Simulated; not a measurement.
## Geometry relaxation of MgTlF$_{3}$ (part 1 of 2)

- system: MgTlF$_{3}$ (5 atoms in the cell)
- method: DFT PBEsol, scalar-relativistic, plane waves, PAW, no spin polarisation

The structure derives from a Materials Project entry.

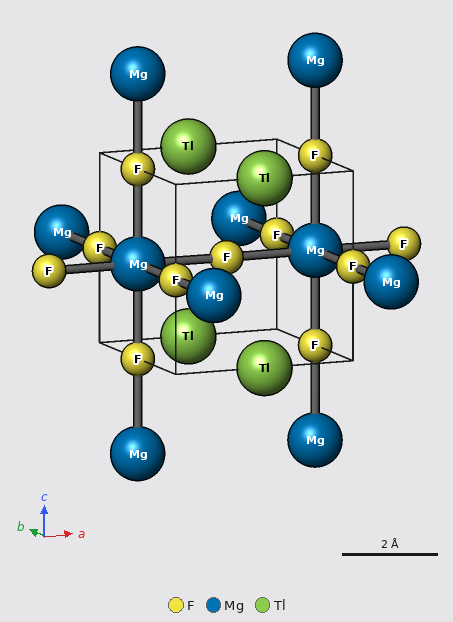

*The starting structure (ball-and-stick view of the cell of the calculation, seen slightly off an axis; bonded neighbours outside the cell are drawn too). An atom can appear more than once, as a periodic image.*

## Input file
```yaml
crystal:
  lattice:
    - [4.0770448788, 0.0, 0.0]
    - [0.0, 2.8833051627, 2.8815432066]
    - [0.0, -2.8833051627, 2.8815432066]
  atoms:
    - { symbol: F, position: [0.5, 0.49740768, 0.49740768] }
    - { symbol: F, position: [0.0, 0.99826497, 0.49736463] }
    - { symbol: F, position: [0.0, 0.49736463, 0.99826497] }
    - { symbol: Mg, position: [0.0, 0.49922206, 0.49922206] }
    - { symbol: Tl, position: [0.5, 0.99774998, 0.99774998] }
basis:
  ecutwfc: 420
  ecutrho_ratio: 4
kpoints:
  mp_grid: { grid: [8, 8, 8] }
hamiltonian:
  xc: pbesol
scf:
  occupations: { method: gaussian, width: 0.05 }
output:
  forces: true
  stress: true
  eigenvalues: true
relax:
  f_tol: 0.01
  max_steps: 60
  cell: { stress_tol: 0.04 }
```

Hardware: 8 threads of Arm Neoverse V1, 24 GiB of memory available, shared host.

Launched with:
```bash
dft run input.yaml --threads 8 --pin off --max-ram 15360MiB --backend cpu --events-out ev --progress --plain --runs-dir out
```

## The program's output
```
Engine: dft, aarch64-unknown-linux-gnu
Pseudopotentials: kind: paw
Pseudopotential: F, paw, valence charge 7, recommended cutoff 420 eV (normal), F.paw
Pseudopotential: Mg, paw, valence charge 10, recommended cutoff 420 eV (normal), Mg.paw
Pseudopotential: Tl, paw, valence charge 13, recommended cutoff 420 eV (normal), Tl.paw
Functional definition: PBEsol
  exchange = pbesol_x
  correlation = pbesol_c
Crystal: 5 atoms, lattice volume = 67.747 Å³
Basis set: ecut = 420 eV, 1357 PW (Γ), exchange–correlation on 60×60×60 points (8 copies of the dense FFT grid, shifted against one another)
Bands: 27, of which v1, the nominal top of the filled ones, is band 22 counted from 1 (21 counted from 0)
Symmetry: 4 space group operations
Space group: Amm2 (ITA 38), of the structure as read, at distance tolerance 4.1e-5 Å
k-points: 105 of 512 (time reversal used)
Non-local potential: F, projectors of the file, l = 0: 2, l = 1: 2, l = 2: 1
Non-local potential: Mg, projectors of the file, l = 0: 3, l = 1: 2, l = 2: 1
Non-local potential: Tl, projectors of the file, l = 0: 2, l = 1: 2, l = 2: 2, l = 3: 1
PAW form: soft (Blöchl's): semilocal exchange-correlation on the pseudo side does not see the compensation charge
PAW frozen core: F, regenerated for the run's functional, and the local potential with it (the file was generated under x = pbe(κ = 0.804, μ = 0.2195149727645171), c = pbe(β = 0.06672455060314922))
PAW frozen core: Mg, regenerated for the run's functional, and the local potential with it (the file was generated under x = pbe(κ = 0.804, μ = 0.2195149727645171), c = pbe(β = 0.06672455060314922))
PAW frozen core: Tl, regenerated for the run's functional, and the local potential with it (the file was generated under x = pbe(κ = 0.804, μ = 0.2195149727645171), c = pbe(β = 0.06672455060314922))
PAW one-centre angular grid: F, 110 points (default); XC on 64 Gauss nodes
PAW one-centre angular grid: Mg, 110 points (default); XC on 64 Gauss nodes
PAW one-centre angular grid: Tl, 590 points (default); XC on 64 Gauss nodes
Initial density: superposition of atomic densities (neutral atoms: chi_scale 0, normalization atom), corrected by the library's trained network
Initial wavefunctions: pseudopotential atomic-orbital guess
Functional: x = pbesol(κ = 0.804, μ = 0.12345679012345678), c = pbesol(β = 0.046)
SCF iter   1: F=—  HF=-15614.702576 eV  |F-HF|=—  |Δ(HF+E_count)|=         —  Δρ=1.52e-2  dr2=1.05e-1  ethr=1.77e-3  ⟨swp⟩=6.2  Hψ=12879  notcnv=0
preconditioner: auto → Resta (q_TF=auto, 2.539 Å⁻¹)  ε∞=3.8  [insulator: Δε(μ)=3.964 eV  Ē_g=16.060 eV  σ=0.050 eV  W_gap=1.00  n_scr=18 (ndim 8)  ℏωp=27.1 eV  f_vac=0.005  D(μ)=0.00/eV (n_scr^D=0)  ε∞_Penn≈3.8]
SCF iter   2: F=—  HF=-15614.672167 eV  |F-HF|=—  |Δ(HF+E_count)|=   3.04e-2  Δρ=2.94e-3  dr2=2.20e-3  ethr=2.40e-4  ⟨swp⟩=2.0  Hψ=5768  notcnv=0  defer=105
SCF iter   3: F=—  HF=-15614.671805 eV  |F-HF|=—  |Δ(HF+E_count)|=   3.62e-4  Δρ=1.08e-3  dr2=6.54e-4  ethr=4.99e-6  ⟨swp⟩=2.1  Hψ=4517  notcnv=0  defer=105
SCF iter   4: F=—  HF=-15614.671835 eV  |F-HF|=—  |Δ(HF+E_count)|=   2.99e-5  Δρ=2.82e-4  dr2=5.46e-5  ethr=1.49e-6  ⟨swp⟩=2.8  Hψ=4554  notcnv=0  defer=105
SCF iter   5: F=—  HF=-15614.672020 eV  |F-HF|=—  |Δ(HF+E_count)|=   1.85e-4  Δρ=4.63e-5  dr2=2.44e-6  ethr=1.24e-7  ⟨swp⟩=2.9  Hψ=4936  notcnv=0  defer=105
SCF iter   6: F=-15614.672021 eV  HF=-15614.672021 eV  |F-HF|=3.48e-9  |Δ(HF+E_count)|=   8.05e-7  Δρ=1.09e-5  dr2=4.70e-8  ethr=2.27e-10  ⟨swp⟩=7.7  Hψ=14091  notcnv=0
SCF 1 converged in 6 iterations: F = -15614.672021 eV  dr2 = 4.70e-8
  greatest PAW one-centre occupation: 1.000 electrons in one spin orbital (limit 2), on the Mg atom at site 3 (counted from 0), in its partial waves of l = 0
relax step   1: F+E_penalty+E_count = -15614.67202106 eV  Δ(F+E_penalty+E_count) = +0.000e0 eV  max|allowed force component| = 4.684e-2 eV/Å  Δτ_max = 0.0000 Å  P = -0.002 GPa  Ω = 67.747 Å³  (6 SCF iters, dr2 threshold 1.00e-7 eV, accepted)
Crystal: 5 atoms, lattice volume = 67.748 Å³
Initial density: handed on by an earlier stage of this run
Initial wavefunctions: those handed on with the density
iter 1 solved again at ethr=1.67e-6 eV; its pass at ethr=3.10e-3 eV (dr2=7.36e-4 eV) is discarded
SCF iter   1: F=—  HF=-15614.672211 eV  |F-HF|=—  |Δ(HF+E_count)|=         —  Δρ=9.82e-4  dr2=7.99e-4  ethr=1.67e-6  ⟨swp⟩=1.4  Hψ=11425  notcnv=0
preconditioner: auto → Resta (q_TF=auto, 2.539 Å⁻¹)  ε∞=3.8  [insulator: Δε(μ)=4.050 eV  Ē_g=16.168 eV  σ=0.050 eV  W_gap=1.00  n_scr=18 (ndim 8)  ℏωp=27.1 eV  f_vac=0.001  D(μ)=0.00/eV (n_scr^D=0)  ε∞_Penn≈3.8]
SCF iter   2: F=—  HF=-15614.671984 eV  |F-HF|=—  |Δ(HF+E_count)|=   2.27e-4  Δρ=4.31e-4  dr2=1.28e-4  ethr=1.67e-6  ⟨swp⟩=2.0  Hψ=3553  notcnv=0
SCF iter   3: F=—  HF=-15614.672118 eV  |F-HF|=—  |Δ(HF+E_count)|=   1.35e-4  Δρ=7.97e-5  dr2=2.46e-6  ethr=2.91e-7  ⟨swp⟩=2.0  Hψ=4971  notcnv=0
SCF iter   4: F=-15614.672118 eV  HF=-15614.672118 eV  |F-HF|=8.46e-8  |Δ(HF+E_count)|=   2.68e-8  Δρ=1.20e-5  dr2=1.23e-7  ethr=3.12e-10  ⟨swp⟩=7.0  Hψ=13336  notcnv=0
SCF 2 converged in 4 iterations: F = -15614.672118 eV  dr2 = 1.23e-7
relax step   2: F+E_penalty+E_count = -15614.67211834 eV  Δ(F+E_penalty+E_count) = -9.728e-5 eV  max|allowed force component| = 2.492e-2 eV/Å  Δτ_max = 0.0081 Å  P = -0.001 GPa  Ω = 67.748 Å³  energy of the carried Pulay correction = -1.525e-6 eV  (4 SCF iters, dr2 threshold 1.37e-7 eV, accepted)
Crystal: 5 atoms, lattice volume = 67.746 Å³
iter 1 solved again at ethr=9.56e-8 eV; its pass at ethr=3.10e-3 eV (dr2=4.20e-5 eV) is discarded
SCF iter   1: F=—  HF=-15614.672019 eV  |F-HF|=—  |Δ(HF+E_count)|=         —  Δρ=2.43e-4  dr2=4.59e-5  ethr=9.56e-8  ⟨swp⟩=1.7  Hψ=11186  notcnv=0
SCF iter   2: F=—  HF=-15614.672175 eV  |F-HF|=—  |Δ(HF+E_count)|=   1.56e-4  Δρ=9.76e-5  dr2=5.88e-6  ethr=9.56e-8  ⟨swp⟩=2.2  Hψ=4584  notcnv=0
SCF iter   3: F=—  HF=-15614.672172 eV  |F-HF|=—  |Δ(HF+E_count)|=   3.19e-6  Δρ=2.37e-5  dr2=1.47e-7  ethr=1.34e-8  ⟨swp⟩=2.0  Hψ=4404  notcnv=0
SCF iter   4: F=-15614.672172 eV  HF=-15614.672172 eV  |F-HF|=1.61e-8  |Δ(HF+E_count)|=   1.19e-8  Δρ=1.07e-5  dr2=3.38e-8  ethr=8.82e-11  ⟨swp⟩=5.7  Hψ=11444  notcnv=0
SCF 3 converged in 4 iterations: F = -15614.672172 eV  dr2 = 3.38e-8
relax step   3: F+E_penalty+E_count = -15614.67217187 eV  Δ(F+E_penalty+E_count) = -5.353e-5 eV  max|allowed force component| = 2.408e-2 eV/Å  Δτ_max = 0.0028 Å  P = -0.001 GPa  Ω = 67.746 Å³  energy of the carried Pulay correction = +3.154e-6 eV  (4 SCF iters, dr2 threshold 3.88e-8 eV, accepted)
Crystal: 5 atoms, lattice volume = 67.744 Å³
iter 1 solved again at ethr=2.14e-7 eV; its pass at ethr=3.10e-3 eV (dr2=9.42e-5 eV) is discarded
SCF iter   1: F=—  HF=-15614.672119 eV  |F-HF|=—  |Δ(HF+E_count)|=         —  Δρ=5.02e-4  dr2=1.00e-4  ethr=2.14e-7  ⟨swp⟩=2.0  Hψ=11757  notcnv=0
preconditioner: auto → Resta (q_TF=auto, 2.539 Å⁻¹)  ε∞=3.8  [insulator: Δε(μ)=4.051 eV  Ē_g=16.168 eV  σ=0.050 eV  W_gap=1.00  n_scr=18 (ndim 8)  ℏωp=27.1 eV  f_vac=0.001  D(μ)=0.00/eV (n_scr^D=0)  ε∞_Penn≈3.8]
SCF iter   2: F=—  HF=-15614.672092 eV  |F-HF|=—  |Δ(HF+E_count)|=   2.74e-5  Δρ=2.49e-4  dr2=2.47e-5  ethr=2.14e-7  ⟨swp⟩=2.0  Hψ=5027  notcnv=0
SCF iter   3: F=—  HF=-15614.672252 eV  |F-HF|=—  |Δ(HF+E_count)|=   1.60e-4  Δρ=3.08e-5  dr2=4.33e-7  ethr=5.62e-8  ⟨swp⟩=2.0  Hψ=4805  notcnv=0
SCF iter   4: F=—  HF=-15614.672252 eV  |F-HF|=—  |Δ(HF+E_count)|=   4.75e-8  Δρ=1.43e-5  dr2=7.58e-8  ethr=8.23e-11  ⟨swp⟩=6.5  Hψ=12938  notcnv=0
SCF iter   5: F=-15614.672252 eV  HF=-15614.672252 eV  |F-HF|=5.33e-9  |Δ(HF+E_count)|=   2.04e-8  Δρ=5.25e-6  dr2=1.07e-8  ethr=8.23e-11  ⟨swp⟩=4.4  Hψ=9873  notcnv=0
SCF 4 converged in 5 iterations: F = -15614.672252 eV  dr2 = 1.07e-8
relax step   4: F+E_penalty+E_count = -15614.67225172 eV  Δ(F+E_penalty+E_count) = -7.985e-5 eV  max|allowed force component| = 5.772e-4 eV/Å  Δτ_max = 0.0035 Å  P = +0.001 GPa  Ω = 67.744 Å³  energy of the carried Pulay correction = +1.012e-5 eV  (5 SCF iters, dr2 threshold 3.62e-8 eV, accepted)
Initial wavefunctions: pseudopotential atomic-orbital guess (no wavefunctions were taken with the density)
iter 1 solved again at ethr=3.69e-8 eV; its pass at ethr=3.10e-3 eV (dr2=1.62e-5 eV) is discarded
SCF iter   1: F=—  HF=-15614.672051 eV  |F-HF|=—  |Δ(HF+E_count)|=         —  Δρ=1.46e-5  dr2=5.95e-8  ethr=3.69e-8  ⟨swp⟩=3.7  Hψ=20344  notcnv=0
SCF iter   2: F=—  HF=-15614.672217 eV  |F-HF|=—  |Δ(HF+E_count)|=   1.66e-4  Δρ=1.17e-5  dr2=5.06e-8  ethr=1.35e-10  ⟨swp⟩=3.0  Hψ=6772  notcnv=0
SCF iter   3: F=—  HF=-15614.672217 eV  |F-HF|=—  |Δ(HF+E_count)|=   1.18e-8  Δρ=5.95e-6  dr2=1.26e-8  ethr=1.15e-10  ⟨swp⟩=2.5  Hψ=5124  notcnv=0
SCF iter   4: F=—  HF=-15614.672217 eV  |F-HF|=—  |Δ(HF+E_count)|=   1.22e-9  Δρ=2.10e-6  dr2=1.91e-9  ethr=2.87e-11  ⟨swp⟩=2.0  Hψ=4729  notcnv=0
SCF iter   5: F=—  HF=-15614.672217 eV  |F-HF|=—  |Δ(HF+E_count)|=  2.11e-10  Δρ=1.00e-6  dr2=4.62e-10  ethr=4.34e-12  ⟨swp⟩=2.0  Hψ=3931  notcnv=0
SCF iter   6: F=—  HF=-15614.672217 eV  |F-HF|=—  |Δ(HF+E_count)|=  9.82e-11  Δρ=2.30e-7  dr2=3.36e-11  ethr=1.05e-12  ⟨swp⟩=2.0  Hψ=4981  notcnv=0
SCF iter   7: F=-15614.672217 eV  HF=-15614.672217 eV  |F-HF|=1.27e-11  |Δ(HF+E_count)|=  7.28e-12  Δρ=2.33e-7  dr2=2.31e-11  ethr=1.00e-12  ⟨swp⟩=4.0  Hψ=9703  notcnv=0
SCF 5 converged in 7 iterations: F = -15614.672217 eV  dr2 = 2.31e-11
relax step   5: F+E_penalty+E_count = -15614.67221723 eV  Δ(F+E_penalty+E_count) = +3.449e-5 eV  max|allowed force component| = 5.603e-4 eV/Å  Δτ_max = 0.0000 Å  P = +0.001 GPa  Ω = 67.744 Å³  stress off target by 4.71e-3 GPa  SCF on the basis re-selected at this cell (its energy is not comparable with the rows above)  (7 SCF iters)
```

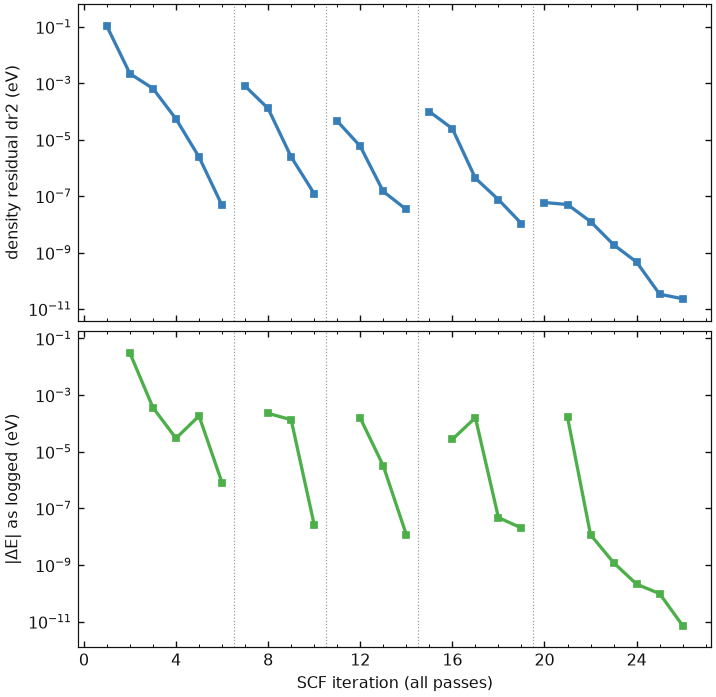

*Convergence of the self-consistent field: density residual dr2 and size of the energy change against the SCF iteration. The dotted lines part the SCF passes of the relaxation: geometry steps, rejected trials and re-solves on a re-selected basis.*

The 5 passes take 4 to 7 iterations each, 26 in all.

Time and hardware: the PBEsol cell relaxation behind this (5 atoms in its input) took 14 s of wall time on 8 threads of Arm Neoverse V1. The machine was shared, and the program was a development build.
